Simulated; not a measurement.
# Infrared and Raman spectrum of BaTiO₃ from first principles

BaTiO₃ (space group R3m, No. 160), with a = 5.580 Å and c = 6.846 Å. The modes were computed with LDA by linear response (a plane-wave cutoff of 1143 eV and 9 × 9 × 9 k-points). Each line is drawn with a width of 6 cm⁻¹, chosen for the plot; the lines are those of transverse modes, and the longitudinal ones of polar modes lie higher.

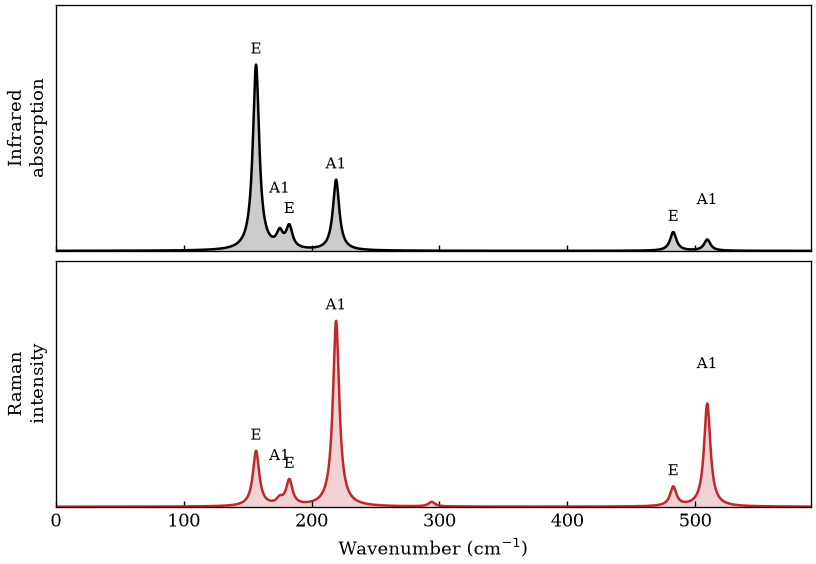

Of the 15 modes at the zone centre three are acoustic. The other 12 lie at eight frequencies. In the infrared spectrum the E mode at 156.6 cm⁻¹ stands out. The strongest Raman line is the A1 one at 219.2 cm⁻¹. The crystal lacks a centre of inversion, which lets modes appear in both spectra: 157, 175, 183 and 219 cm⁻¹ among others. The mode at 281 cm⁻¹ has next to no strength in either spectrum.

| frequency (cm⁻¹) | modes | symmetry | infrared (strongest = 100) | Raman (strongest = 100) |
| --- | --- | --- | --- | --- |
| 156.6 | 2 | E | 100 | 30 |
| 175.1 | 1 | A1 | 8.0 | 3.1 |
| 182.6 | 2 | E | 12 | 13 |
| 219.2 | 1 | A1 | 38 | 100 |
| 281.2 | 1 | A2 | 0 | 0 |
| 293.9 | 2 | E | 0 | 2.5 |
| 482.9 | 2 | E | 10 | 10 |
| 509.5 | 1 | A1 | 6.1 | 55 |

The run (DFPT phonons and Raman tensors, LDA, BaTiO3, 5 atoms, k-mesh 9×9×9, cutoff 1142.9 eV) took 8.6 min on 16 threads of Arm Neoverse N1, shared host.
